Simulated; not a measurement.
**Quasiparticle gap of AlH3 (R-3c)**

Aim: the quasiparticle gap of AlH3 (R-3c), starting from PBE.

Program: an electronic-structure code. Level of theory: PBE, then G0W0 on it, plane waves, PAW. Results are calculated unless marked as measured.

**1. The structure**

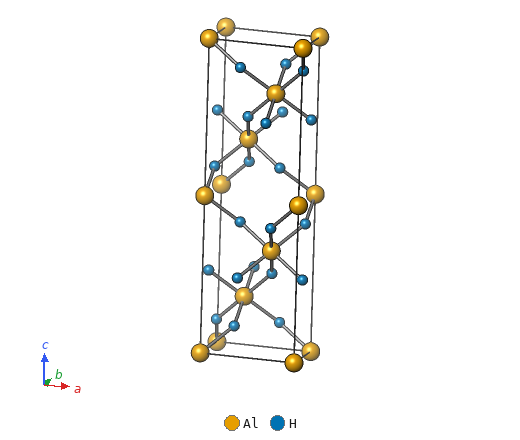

The cell as given, slightly off an axis (aluminium orange, hydrogen blue). This picture shows the conventional cell, with its axes. Bonds to atoms that aren't drawn are left out. Some periodic images of atoms are drawn too.

The cell and positions come from the Crystallography Open Database and are kept as given unless a step says otherwise. The default PAW set here is soft_2. Its files were made with PBE.

**2. Bands along the symmetry lines**

Levels along a band path and on the mesh show where this functional puts the band edges.

This step: DFT, PBE, plane waves, PAW.

File input.yaml:

```yaml
crystal:
  lattice:
    - [2.22465, 1.2844022764, 3.9345666667]
    - [-2.22465, 1.2844022764, 3.9345666667]
    - [0.0, -2.5688045527, 3.9345666667]
  atoms:
    - { symbol: Al, position: [0.0, 0.0, 0.0] }
    - { symbol: Al, position: [0.5, 0.5, 0.5] }
    - { symbol: H, position: [0.878, 0.622, 0.25] }
    - { symbol: H, position: [0.25, 0.878, 0.622] }
    - { symbol: H, position: [0.622, 0.25, 0.878] }
    - { symbol: H, position: [0.122, 0.378, 0.75] }
    - { symbol: H, position: [0.75, 0.122, 0.378] }
    - { symbol: H, position: [0.378, 0.75, 0.122] }
kpoints:
  mp_grid: { grid: [6, 6, 6] }
  band_path:
    path:
      - [[0.0, 0.0, 0.0], [0.5, 0.5, 0.5], [0.7622910261068, 0.2377089738932, 0.5]]
      - [[0.4999999999973, -0.2377089738918, 0.2377089738917], [0.5000000000017, 3.748449628101e-12, 1.030064881351e-12], [0.0, 0.0, 0.0], [0.3688544869446, -0.3688544869446, 0.0]]
      - [[0.6311455130521, 7.052134683981e-13, 0.3688544869459], [0.4999999999963, -1.709534324762e-12, 0.499999999999], [0.0, 0.0, 0.0]]
    npoints: 10
hamiltonian:
  xc: pbe
scf:
  occupations: { method: fermi_dirac, width: 0.02 }
  n_extra_bands: 6
output:
  forces: true
  stress: true
  eigenvalues: true
  write_density: true
  write_potential: true
  elf: true
  volumetric_format: npy
```

The run is started by

```bash
$ dft run input.yaml --threads 3 --pin off --max-ram 64512MiB --backend cuda --events-out ev --progress --plain --runs-dir out --devices 1 --max-vram 24GiB  # rebuilt from the run's record
```

Numbers of over 12 decimals in the logs are rounded to 6 here.

Output:

```text
scf.n_extra_bands = 6 over 6 filled bands (N_el = 12.0): the run solves 12 bands
GPUs: using 1 of 1 available (devices: 1).
Engine: dft, x86_64-unknown-linux-gnu
Pseudopotentials: kind: paw
Pseudopotential: Al, paw, valence charge 3, recommended cutoff 420 eV (normal), Al.paw
Pseudopotential: H, paw, valence charge 1, recommended cutoff 420 eV (normal), H.paw
Functional definition: PBE
  parameter kappa = 0.804
  parameter beta = 0.066725
  exchange = pbe_x(kappa = kappa, mu = beta*pi^2/3)
  correlation = pbe_c(beta = beta)
device memory: the entry about to start is reckoned to put 0.9 GiB on a device that reports 77.4 GiB free (of which the cap on the GPU budget leaves the run 24.0 GiB)
GPU FFT provider: cuFFT
GPU libraries: cuBLAS 13.8.1, cuFFT 12.4.0, cuSOLVER 12.3.2
Crystal: 8 atoms, lattice volume = 67.454 Å³
Basis set: ecut = 420 eV, 1309 PW (Γ), exchange–correlation on 64×64×64 points (8 copies of the dense FFT grid, shifted against one another)
Bands: 12, of which v1, the nominal top of the filled ones, is band 6 counted from 1 (5 counted from 0)
Symmetry: 12 space group operations
Space group: R-3c (ITA 167), of the structure as read, at distance tolerance 4.1e-5 Å
k-points: 32 of 216
Non-local potential: Al, projectors of the file, l = 0: 2, l = 1: 2, l = 2: 1
Non-local potential: H, projectors of the file, l = 0: 2, l = 1: 1
PAW form: soft (Blöchl's): semilocal exchange-correlation on the pseudo side does not see the compensation charge
PAW one-centre angular grid: Al, 110 points (default); XC on 64 Gauss nodes
PAW one-centre angular grid: H, 110 points (default); XC on 64 Gauss nodes
Initial density: superposition of atomic densities (neutral atoms: chi_scale 0, normalization atom), corrected by the library's trained network
Initial wavefunctions: pseudopotential atomic-orbital guess
GPU buffer pool allocated for 32768 grid points (all kernels)
GPU transforms: local potential and band sums: pruned to the plane-wave sphere, on 32×32×32
Functional: x = pbe(κ = 0.804, μ = 0.219515), c = pbe(β = 0.066725)
SCF iter   1: F=—  HF=-1170.256098 eV  |F-HF|=—  |Δ(HF+E_count)|=         —  Δρ=6.59e-4  dr2=1.18e-4  ethr=1.77e-3  ⟨swp⟩=6.8  Hψ=2861  notcnv=0
preconditioner: auto → none  [insulator: Δε(μ)=2.309 eV  Ē_g=10.377 eV  σ=0.020 eV  W_gap=1.00  n_scr=14 (ndim 8)  ℏωp=15.7 eV  f_vac=0.000  D(μ)=0.00/eV (n_scr^D=0)  ε∞_Penn≈3.3]
SCF iter   2: F=—  HF=-1170.256949 eV  |F-HF|=—  |Δ(HF+E_count)|=   8.51e-4  Δρ=3.45e-4  dr2=2.60e-5  ethr=9.81e-7  ⟨swp⟩=2.2  Hψ=867  notcnv=0  defer=11
SCF iter   3: F=—  HF=-1170.257199 eV  |F-HF|=—  |Δ(HF+E_count)|=   2.50e-4  Δρ=5.07e-5  dr2=9.79e-7  ethr=2.17e-7  ⟨swp⟩=2.0  Hψ=544  notcnv=0  defer=11
SCF iter   4: F=—  HF=-1170.257201 eV  |F-HF|=—  |Δ(HF+E_count)|=   2.36e-6  Δρ=1.55e-5  dr2=1.15e-7  ethr=8.16e-9  ⟨swp⟩=2.5  Hψ=528  notcnv=0  defer=11
iter 5 did not close the SCF: its close was put off for the readings that it lacked (scf_convergence_deferred on its scf_iter line)
SCF iter   5: F=-1170.257201 eV  HF=-1170.257201 eV  |F-HF|=1.33e-9  |Δ(HF+E_count)|=   6.37e-8  Δρ=2.00e-6  dr2=1.63e-9  ethr=9.62e-10  ⟨swp⟩=2.6  Hψ=545  notcnv=0  defer=11
SCF iter   6: F=-1170.257201 eV  HF=-1170.257201 eV  |F-HF|=5.68e-12  |Δ(HF+E_count)|=   1.39e-9  Δρ=1.22e-7  dr2=5.21e-12  ethr=1.36e-11  ⟨swp⟩=7.0  Hψ=2127  notcnv=0
SCF 1 converged in 6 iterations: F = -1170.257201 eV  dr2 = 5.21e-12
  greatest PAW one-centre occupation: 0.386 electrons in one spin orbital (limit 2), on the Al atom at site 1 (counted from 0), in its partial waves of l = 0
device memory: the entry about to start is reckoned to put 1.3 GiB on a device that reports 73.8 GiB free (of which the cap on the GPU budget leaves the run 24.0 GiB)
NSCF: frozen V_eff on 73 k-points, pencils in batches of 32, up to order 56
SCF converged after 6 iterations
Free energy (F): -1170.257201 eV
Harris-Foulkes:  -1170.257201 eV  (|F-HF|=5.68e-12)
Internal energy: -1170.257201 eV  (E = F + TS)
E sigma→0 (E₀):  -1170.257201 eV
Fermi energy:    2.265485 eV
--- Per-component energies (eV) ---
  E_band       = -24.808367
  E_kinetic    = 133.343379
  E_local      = -94.378814  (includes V_loc(G=0)·N_el)
  E_nonlocal   = 28.374197
  E_hartree    = 24.364522
  E_xc         = -134.927567
  E_vxc        = -129.579409  (∫ρ·V_xc dr)
  E_paw        = -937.865400  (= ΣΔE_a)
  E_vpaw       = -11.289008  (= ΣTr[D̂ρ^β])
  E_aug_tail   = -0.007769  (compensation charges beyond the density's cutoff)
  E_ewald      = -189.159750
  E_smearing   = -0.000000  (= −TS)
  E_closure    = 0.000000  (closes the sum)
  Σ components = -1170.257201   (vs F -1170.257201, Δ=0.00e0)
--- Forces (eV/Å), atoms counted from 1 ---
  atom   1  Al    -0.00000000    -0.00000000     0.00000000
  atom   2  Al     0.00000000     0.00000000     0.00000000
  atom   3  H      0.03443373     0.00000000     0.00000000
  atom   4  H     -0.01721687     0.02982049    -0.00000000
  atom   5  H     -0.01721687    -0.02982049     0.00000000
  atom   6  H     -0.03443373     0.00000000     0.00000000
  atom   7  H      0.01721687    -0.02982049     0.00000000
  atom   8  H      0.01721687     0.02982049    -0.00000000
  max |Σ_I F_I| component: 3.47e-18 eV/Å
--- Stress (GPa, compression-positive) ---
        1.273123      -0.000000       0.000000
       -0.000000       1.273123      -0.000000
        0.000000      -0.000000       1.041114
  P = ⅓ Tr σ = 1.1958 GPa (11.958 kbar)
--- Band table (eV; the first three rows and the last of 32) ---
  k-point 0: bands = [... 2 lower, -0.6712, -0.6712, 1.0112, 1.0112, 3.3854, 7.0943, 7.0976, 7.0976, ... 2 higher]
  k-point 1: bands = [... 2 lower, -1.1292, -0.7230, 0.6770, 0.8302, 4.0145, 6.6776, 6.9376, 7.4292, ... 2 higher]
  k-point 2: bands = [... 2 lower, -0.8996, -0.7399, 0.0430, 0.2971, 4.7118, 5.7827, 7.5775, 8.0662, ... 2 higher]
  k-point 31: bands = [... 2 lower, -0.1577, -0.1577, -0.1577, -0.1577, 6.0160, 6.0160, 9.5341, 9.5341, ... 2 higher]
```

Elapsed: 6 s, on 1 × NVIDIA H100 80GB HBM3 (shared by 3 runs) with 3 threads of AMD EPYC 7R13 (Zen 3), shared host; peak memory 0.99 GiB.

In the SCF lines HF is the Harris–Foulkes energy and dr2 the Hartree energy of the density residual, in eV; the loop may stop once dr2 is under the threshold and the program's other checks hold. Hψ counts applications of the Hamiltonian.

This step gave:

| Quantity | Value |
| --- | --- |
| pressure | 1.196 GPa |
| filled bands | 6 |
| gap | 2.289 eV |
| valence top at | k = (0.566, 0.000, 0.434) |
| conduction bottom at | Γ |
| least direct gap | 2.374 eV |

Over mesh and path the gap is 2.289 eV, from k = (0.566, 0.000, 0.434) to k = Γ. The least direct gap found is 2.374 eV, at k = Γ. On the 6×6×6 mesh alone the same run gives 2.306 eV, so that mesh misses an edge of PBE: 2.306 − 2.289 = +0.017 eV.

Electronic bands along the path, in eV, zero at the top of the highest nominally filled band; v1 is the highest filled band, c1 the lowest empty one:

```
     point     v4     v3     v2     v1    c1    c2    c3    c4
         Γ  -1.77  -1.77  -0.09  -0.09  2.29  6.00  6.00  6.00
         T  -1.25  -1.25  -1.25  -1.25  4.92  4.92  8.44  8.44
        H2  -3.91  -3.91  -0.70  -0.70  5.98  5.98  8.42  8.42
jump to H0  -3.91  -3.91  -0.70  -0.70  5.98  5.98  8.42  8.42
         L  -1.70  -1.70  -1.36  -1.36  4.03  4.03  7.70  7.70
         Γ  -1.77  -1.77  -0.09  -0.09  2.29  6.00  6.00  6.00
        S0  -4.14  -2.77  -2.08  -0.13  6.25  6.40  6.76  8.72
jump to S2  -4.14  -2.77  -2.08  -0.13  6.25  6.40  6.76  8.72
         F  -3.63  -3.14  -3.03  -0.04  5.61  7.49  7.86  7.96
         Γ  -1.77  -1.77  -0.09  -0.09  2.29  6.00  6.00  6.00
```

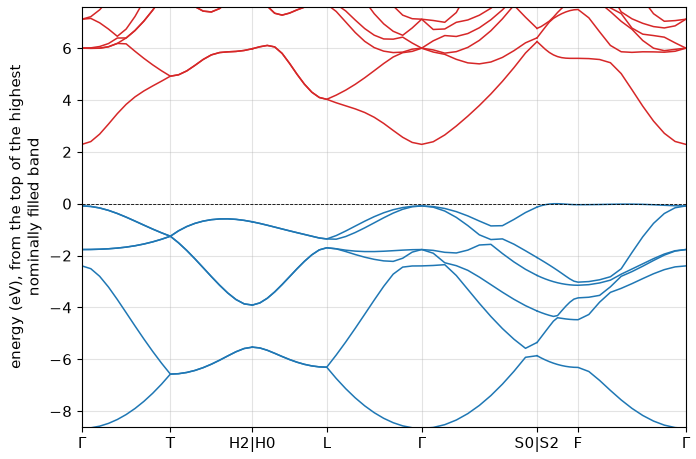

Electronic bands along the path; lines of filled and empty bands in two colours.

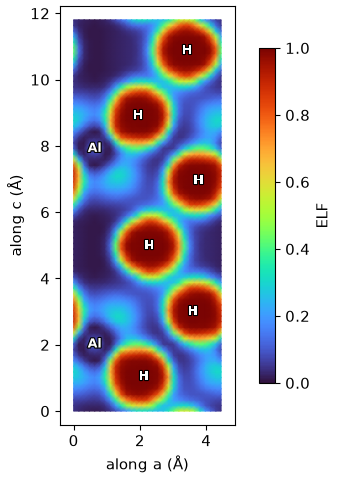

ELF in the ac plane of the conventional cell at fractional y = 0.000, with atoms of Al and H within 0.2 Å of it. It is the smooth field of the valence electrons, not physical close to the nuclei. The map starts off the cell's origin, so that atoms lie inside it.

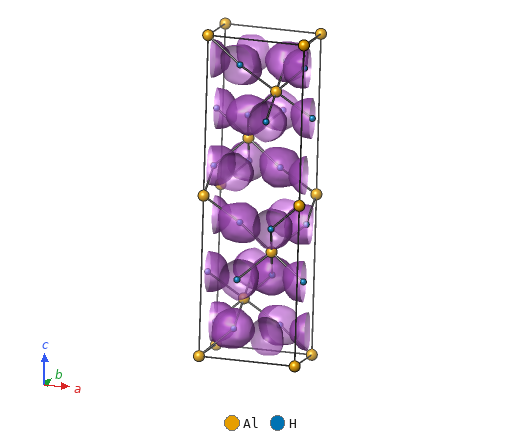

Surface of ELF = 0.85. Bonds to atoms that aren't drawn are left out.

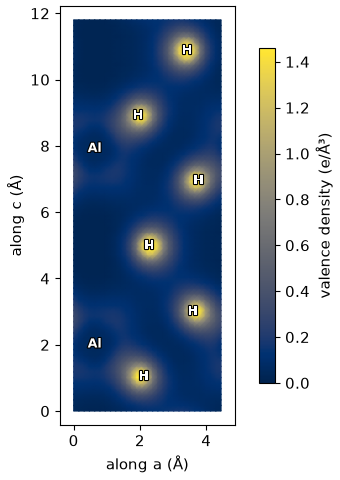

Valence density in the ac plane of the conventional cell at fractional y = 0.000, with atoms of Al and H within 0.2 Å of it. It is the smooth field of the valence electrons, not physical close to the nuclei. The map starts off the cell's origin, so that atoms lie inside it.

[end of part 1 of 2]

[Paths, hosts, dates, memory and timing lines, banners, echoed tables and standing remarks are left out of the program output.]

[Logs are printed without paths, hosts, clocks, repeated set-up lines and the standing remarks that a program may print on its own settings, such as how far it seeks lower states.]

[Runs of the session that timed out or met a known fault of the program may be left out.]

[Cells called generated may have been cut or substituted from an entry of the Crystallography Open Database or the Materials Project.]

[Hosts, paths, dates, database ids (printed as entryN), source tags and the programs' standing remarks are cut or masked in the printed files.]

[Where an RPA ε∞ is given, it is that of the G0W0 mesh and is not shown converged in it. Names of k-points follow the symmetry that the program found, which can be lower than the space group named. Band edges on a path are those of the sampled points; other points can move an edge, and change direct to indirect where valleys lie close.]

[Hybrid gaps are those of their k-mesh and are not shown converged in it.]
